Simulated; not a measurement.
## Run report: CsHgCl3 (charge +0.5), single-point calculation

- system: CsHgCl3 (P-42₁m, 10 atoms in the cell, total charge +0.5)
- method: DFT PBE, scalar-relativistic, plane waves, PAW, no spin polarisation

The structure derives from a Materials Project entry. Figures and captions count atoms from 1; the log counts them from 0 in places.

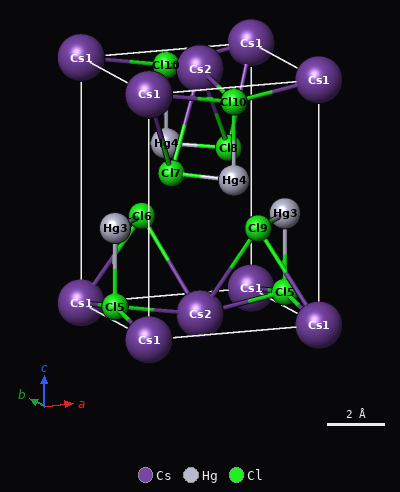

Figure 1. The input geometry (ball-and-stick view of the cell of the calculation, seen slightly off an axis; atoms are numbered from 1 in the order of the input).

## The input
```yaml
crystal:
  lattice:
    - [6.430336, 0.0, 0.0]
    - [0.0, 6.430336, 0.0]
    - [0.0, 0.0, 8.835192]
  atoms:
    - { symbol: Cs, position: [0.0, 0.0, 0.0] }
    - { symbol: Cs, position: [0.5, 0.5, 0.0] }
    - { symbol: Hg, position: [0.0, 0.5, 0.380052] }
    - { symbol: Hg, position: [0.5, 0.0, 0.619948] }
    - { symbol: Cl, position: [0.0, 0.5, 0.060292] }
    - { symbol: Cl, position: [0.262804, 0.762804, 0.374735] }
    - { symbol: Cl, position: [0.237196, 0.262804, 0.625265] }
    - { symbol: Cl, position: [0.762804, 0.737196, 0.625265] }
    - { symbol: Cl, position: [0.737196, 0.237196, 0.374735] }
    - { symbol: Cl, position: [0.5, 0.0, 0.939708] }
total_charge: 0.5
basis:
  ecutwfc: 420
  fft_grid_basis: typed
kpoints:
  mp_grid: { grid: [4, 4, 4] }
hamiltonian:
  xc: pbe
  pseudopotentials: { kind: paw }
scf:
  occupations: { method: gaussian, width: 0.05 }
output:
  forces: true
  stress: true
  eigenvalues: true
  bader: true
  write_density: true
  volumetric_format: npy
```

Machine: 2 threads of Arm Neoverse N1, 60 GiB of memory available, shared host.

Command:
```bash
dft run input.yaml --threads 2 --pin off --max-ram 4096MiB --backend cpu --events-out ev --progress --plain --runs-dir out
```

## What the program printed
```
Engine: dft, aarch64-unknown-linux-gnu
Pseudopotentials: kind: paw
Pseudopotential: Cs, paw, valence charge 9, recommended cutoff 420 eV (normal), Cs.paw
Pseudopotential: Hg, paw, valence charge 20, recommended cutoff 420 eV (normal), Hg.paw
Pseudopotential: Cl, paw, valence charge 7, recommended cutoff 420 eV (normal), Cl.paw
Functional definition: PBE
  parameter kappa = 0.804
  parameter beta = 0.06672455060314922
  exchange = pbe_x(kappa = kappa, mu = beta*pi^2/3)
  correlation = pbe_c(beta = beta)
Crystal: 10 atoms, lattice volume = 365.328 Å³
Basis set: ecut = 420 eV, 7113 PW (Γ), exchange–correlation on 90×90×120 points (8 copies of the dense FFT grid, shifted against one another)
Bands: 60, of which v1, the nominal top of the filled ones, is band 50 counted from 1 (49 counted from 0)
Symmetry: 8 space group operations
Space group: P-421m (ITA 113), of the structure as read, at distance tolerance 7.1e-5 Å
k-points: 18 of 64 (time reversal used)
Non-local potential: Cs, projectors of the file, l = 0: 3, l = 1: 2, l = 2: 2, l = 3: 2
Non-local potential: Hg, projectors of the file, l = 0: 3, l = 1: 2, l = 2: 2, l = 3: 1
Non-local potential: Cl, projectors of the file, l = 0: 2, l = 1: 2, l = 2: 2
PAW form: soft (Blöchl's): semilocal exchange-correlation on the pseudo side does not see the compensation charge
PAW one-centre angular grid: Cs, 194 points (default); XC on 64 Gauss nodes
PAW one-centre angular grid: Hg, 590 points (default); XC on 64 Gauss nodes
PAW one-centre angular grid: Cl, 110 points (default); XC on 64 Gauss nodes
Initial density: superposition of atomic densities (neutral atoms scaled as one to the charged cell's electrons: chi_scale 0, normalization atom), corrected by the library's trained network
Initial wavefunctions: pseudopotential atomic-orbital guess
Functional: x = pbe(κ = 0.804, μ = 0.2195149727645171), c = pbe(β = 0.06672455060314922)
SCF iter   1: F=—  HF=-45457.938256 eV  |F-HF|=—  |Δ(HF+E_count)|=         —  Δρ=1.14e-2  dr2=9.57e-1  ethr=1.77e-3  ⟨swp⟩=7.9  Hψ=4844  notcnv=0  defer=26
preconditioner: auto → LDOS  [metal: Δε(μ)=0.002 eV  Ē_g=11.671 eV  σ=0.050 eV  W_gap=0.02  n_scr=66 (ndim 8)  ℏωp=17.8 eV  f_vac=0.196  D(μ)=14.17/eV (n_scr^D=122)  β→1.0]
SCF iter   2: F=—  HF=-45457.764774 eV  |F-HF|=—  |Δ(HF+E_count)|=   1.73e-1  Δρ=7.10e-3  dr2=3.37e-1  ethr=9.62e-4  ⟨swp⟩=3.0  Hψ=2087  notcnv=0  defer=78
SCF iter   3: F=—  HF=-45457.732350 eV  |F-HF|=—  |Δ(HF+E_count)|=   3.24e-2  Δρ=5.52e-3  dr2=2.25e-1  ethr=3.38e-4  ⟨swp⟩=2.0  Hψ=1500  notcnv=0  defer=78
SCF iter   4: F=—  HF=-45457.693298 eV  |F-HF|=—  |Δ(HF+E_count)|=   3.91e-2  Δρ=2.22e-3  dr2=6.34e-2  ethr=2.26e-4  ⟨swp⟩=2.3  Hψ=1624  notcnv=0  defer=78
SCF iter   5: F=—  HF=-45457.684592 eV  |F-HF|=—  |Δ(HF+E_count)|=   8.71e-3  Δρ=1.62e-3  dr2=2.62e-2  ethr=6.37e-5  ⟨swp⟩=3.1  Hψ=1991  notcnv=0  defer=80
SCF iter   6: F=—  HF=-45457.680899 eV  |F-HF|=—  |Δ(HF+E_count)|=   3.69e-3  Δρ=1.23e-3  dr2=1.38e-2  ethr=2.63e-5  ⟨swp⟩=2.0  Hψ=1656  notcnv=0  defer=80
SCF iter   7: F=—  HF=-45457.678309 eV  |F-HF|=—  |Δ(HF+E_count)|=   2.59e-3  Δρ=7.65e-4  dr2=4.18e-3  ethr=1.38e-5  ⟨swp⟩=2.0  Hψ=1435  notcnv=0  defer=80
SCF iter   8: F=—  HF=-45457.677165 eV  |F-HF|=—  |Δ(HF+E_count)|=   1.14e-3  Δρ=2.09e-4  dr2=1.93e-4  ethr=4.20e-6  ⟨swp⟩=2.0  Hψ=1339  notcnv=0  defer=80
SCF iter   9: F=—  HF=-45457.677150 eV  |F-HF|=—  |Δ(HF+E_count)|=   1.51e-5  Δρ=6.72e-5  dr2=2.19e-5  ethr=1.94e-7  ⟨swp⟩=2.0  Hψ=1714  notcnv=0  defer=80
SCF iter  10: F=—  HF=-45457.676998 eV  |F-HF|=—  |Δ(HF+E_count)|=   1.52e-4  Δρ=1.73e-5  dr2=1.53e-6  ethr=2.20e-8  ⟨swp⟩=2.0  Hψ=1736  notcnv=0  defer=80
SCF iter  11: F=—  HF=-45457.676999 eV  |F-HF|=—  |Δ(HF+E_count)|=   1.10e-6  Δρ=6.58e-6  dr2=1.55e-7  ethr=1.54e-9  ⟨swp⟩=2.0  Hψ=1672  notcnv=0  defer=80
SCF iter  12: F=-45457.676999 eV  HF=-45457.676999 eV  |F-HF|=7.39e-9  |Δ(HF+E_count)|=   1.68e-8  Δρ=2.21e-6  dr2=1.84e-8  ethr=1.01e-10  ⟨swp⟩=13.3  Hψ=5001  notcnv=0
SCF 1 converged in 12 iterations: F = -45457.676999 eV  dr2 = 1.84e-8
  greatest PAW one-centre occupation: 1.000 electrons in one spin orbital (limit 2), on the Hg atom at site 3 (counted from 0), in its partial waves of l = 0
```

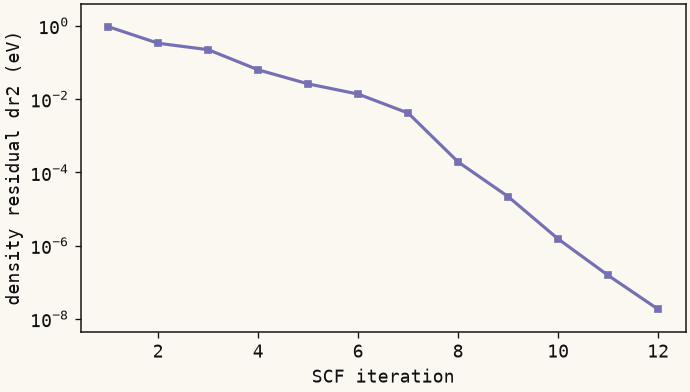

Figure 2. Convergence of the self-consistent field: density residual dr2 against the SCF iteration. The residual falls at every step.

```
SCF converged after 12 iterations
Free energy (F): -45457.676999 eV
Harris-Foulkes:  -45457.676999 eV  (|F-HF|=7.39e-9)
Internal energy: -45457.664516 eV  (E = F + TS)
E sigma→0 (E₀):  -45457.670757 eV
Entropy (-TS):   -0.012484 eV (-1.248 meV/atom)
Fermi energy:    1.659245 eV
--- Per-component energies (eV) ---
  E_band       = -1473.216089
  E_kinetic    = 2448.767123
  E_local      = -11387.028539  (includes V_loc(G=0)·N_el)
  E_nonlocal   = 378.869293
  E_hartree    = 4744.398489
  E_xc         = -1425.469189
  E_vxc        = -1500.416266  (∫ρ·V_xc dr)
  E_paw        = -33976.736264  (= ΣΔE_a)
  E_vpaw       = -902.208646  (= ΣTr[D̂ρ^β])
  E_aug_tail   = 0.002420  (compensation charges beyond the density's cutoff)
  E_ewald      = -6240.467848
  E_smearing   = -0.012484  (= −TS)
  E_closure    = -0.000000  (closes the sum)
  E_deformation_potential = 4.724824  (in the stress; not in F)
  Σ components = -45457.676999   (vs F -45457.676999, Δ=0.00e0)
--- Forces (eV/Å), atoms counted from 1 ---
  atom   1  Cs     0.00000000    -0.00000000     0.00000000
  atom   2  Cs    -0.00000000     0.00000000     0.00000000
  atom   3  Hg    -0.00000000    -0.00000000    -0.05968767
  atom   4  Hg    -0.00000000    -0.00000000     0.05968767
  atom   5  Cl    -0.00000000     0.00000000     0.29790914
  atom   6  Cl    -0.16138672    -0.16138672    -0.00853835
  atom   7  Cl     0.16138672    -0.16138672     0.00853835
  atom   8  Cl    -0.16138672     0.16138672     0.00853835
  atom   9  Cl     0.16138672     0.16138672    -0.00853835
  atom  10  Cl    -0.00000000     0.00000000    -0.29790914
  max |Σ_I F_I| component: 5.51e-17 eV/Å
--- Stress (GPa, compression-positive) ---
        1.614057       0.000000      -0.000000
        0.000000       1.614057      -0.000000
       -0.000000      -0.000000      -0.061453
  P = ⅓ Tr σ = 1.0556 GPa (10.556 kbar)
--- Band table (eV; the first three rows and the last of 18) ---
  k-point 0: bands = ["-111.4638", "-111.4638", "-60.0521", "-60.0521", "-59.8825", "-59.8825", "-59.8666", "-59.8666", "-17.0828", "-17.0128", "-11.9514", "-11.7390", "-11.5331", "-11.5331", "-11.0133", "-10.9670", "-4.3896", "-4.3896", "-4.3618", "-4.1634", "-3.9713", "-3.9294", "-3.9294", "-3.9039", "-3.5934", "-3.5493", "-3.5493", "-3.4655", "-3.2289", "-3.2143", "-3.2143", "-3.2110", "-1.9655", "-0.9009", "-0.4408", "-0.4408", "0.0027", "0.6104", "0.6234", "0.7110", "0.7110", "0.9044", "0.9044", "1.1162", "1.1709", "1.3037", "1.3037", "1.4550", "1.4550", "1.6880", "3.8872", "5.7685", "7.6179", "7.6179", "7.7391", "7.9584", "8.5045", "9.1878", "9.1878", "9.3162"]
  k-point 1: bands = ["-111.4638", "-111.4638", "-60.0521", "-60.0521", "-59.8825", "-59.8825", "-59.8666", "-59.8666", "-17.0828", "-17.0128", "-11.9520", "-11.7385", "-11.5331", "-11.5331", "-11.0126", "-10.9676", "-4.3880", "-4.3880", "-4.3675", "-4.1518", "-3.9752", "-3.9316", "-3.9316", "-3.9105", "-3.5787", "-3.5491", "-3.5491", "-3.4733", "-3.2313", "-3.2150", "-3.2150", "-3.2104", "-1.9855", "-0.8524", "-0.4416", "-0.4416", "-0.0172", "0.6414", "0.6853", "0.7237", "0.7237", "0.9104", "0.9104", "1.0031", "1.1490", "1.2711", "1.2711", "1.4750", "1.4750", "1.6811", "3.9784", "5.6993", "7.4391", "7.4391", "7.7075", "7.9554", "8.8224", "9.2218", "9.5702", "9.5702"]
  k-point 2: bands = ["-111.4638", "-111.4638", "-60.0521", "-60.0521", "-59.8825", "-59.8825", "-59.8666", "-59.8666", "-17.0828", "-17.0128", "-11.9526", "-11.7380", "-11.5331", "-11.5331", "-11.0119", "-10.9682", "-4.3863", "-4.3863", "-4.3727", "-4.1404", "-3.9795", "-3.9338", "-3.9338", "-3.9167", "-3.5618", "-3.5488", "-3.5488", "-3.4836", "-3.2335", "-3.2156", "-3.2156", "-3.2099", "-2.0048", "-0.8021", "-0.4424", "-0.4424", "-0.0334", "0.6610", "0.7365", "0.7365", "0.7557", "0.9083", "0.9177", "0.9177", "1.1255", "1.2415", "1.2415", "1.4906", "1.4906", "1.6532", "4.0794", "5.6202", "7.3004", "7.3004", "7.6868", "7.9869", "9.0404", "9.2369", "9.6193", "9.7505"]
  k-point 17: bands = ["-111.4638", "-111.4638", "-60.0521", "-60.0521", "-59.8825", "-59.8825", "-59.8666", "-59.8666", "-17.0403", "-17.0403", "-11.8291", "-11.8291", "-11.5530", "-11.5530", "-11.0759", "-11.0759", "-4.2738", "-4.2738", "-3.9756", "-3.9756", "-3.9161", "-3.9161", "-3.7426", "-3.7426", "-3.5565", "-3.5565", "-3.5118", "-3.5118", "-3.2174", "-3.2174", "-3.1966", "-3.1966", "-1.5648", "-1.5648", "-0.3687", "-0.3687", "0.1218", "0.1218", "0.3609", "0.3609", "0.5982", "0.5982", "0.7250", "0.7250", "1.1635", "1.1635", "1.1717", "1.1717", "1.4736", "1.4736", "4.8938", "4.8938", "8.1411", "8.1411", "8.4984", "8.4984", "8.9479", "8.9479", "9.7307", "9.7307"]
--- Bader charges: 10 sites ---
  site symbol  charge [e]  shift [e]
     0     Cs      0.8656     0.0000
     1     Cs      0.8656     0.0000
     2     Hg      0.8587     0.0039
     3     Hg      0.8587     0.0039
     4     Cl     -0.6319     0.0000
     5     Cl     -0.4212     0.0019
     6     Cl     -0.4212     0.0019
     7     Cl     -0.4212     0.0019
     8     Cl     -0.4212     0.0019
     9     Cl     -0.6319     0.0000
  estimated error of the sums over rays = 3.4e-4 e
```

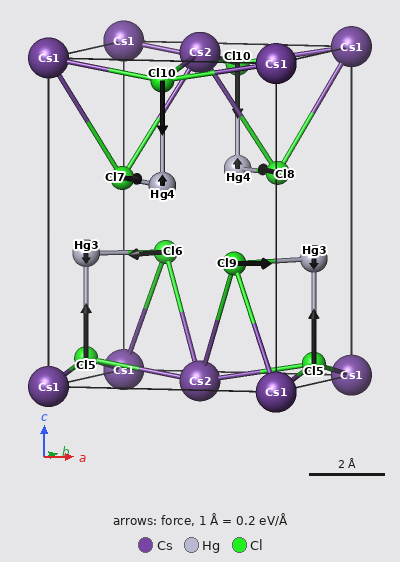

Figure 3. Forces on the atoms as black arrows (ball-and-stick view of the cell of the calculation, seen at an oblique angle; atoms are numbered from 1 in the order of the input). The largest act on Cl5, Cl10 (0.30 eV/Å); Cl6, Cl7, Cl8, Cl9 (0.23 eV/Å). The geometry is not a stationary point of this energy.

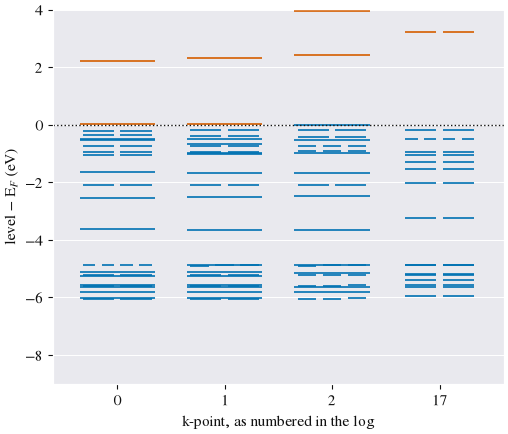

Figure 4. Kohn–Sham levels near the Fermi level (dotted) at the few k-points that the log prints; levels within 0.02 eV of each other stand side by side. The system is metallic on the full mesh.

## Results in brief

```json
{"quantity": "outcome", "value": "converged"}
{"quantity": "space group (tolerance 0.01 Å)", "value": "P-42₁m (113)"}
{"quantity": "electrons treated", "value": "99.500"}
{"quantity": "free energy", "value": "−45457.6770 eV"}
{"quantity": "Fermi energy", "value": "1.659 eV"}
{"quantity": "gap on the k-point mesh", "value": "none (metallic)"}
{"quantity": "pressure", "value": "1.06 GPa"}
{"quantity": "largest force (length of the vector)", "value": "0.298 eV/Å"}
{"quantity": "wall time", "value": "86 s (CPU time 2.8 min)"}
{"quantity": "peak memory", "value": "0.7 GiB"}
```

Spin–orbit coupling is left out, which matters for Hg.
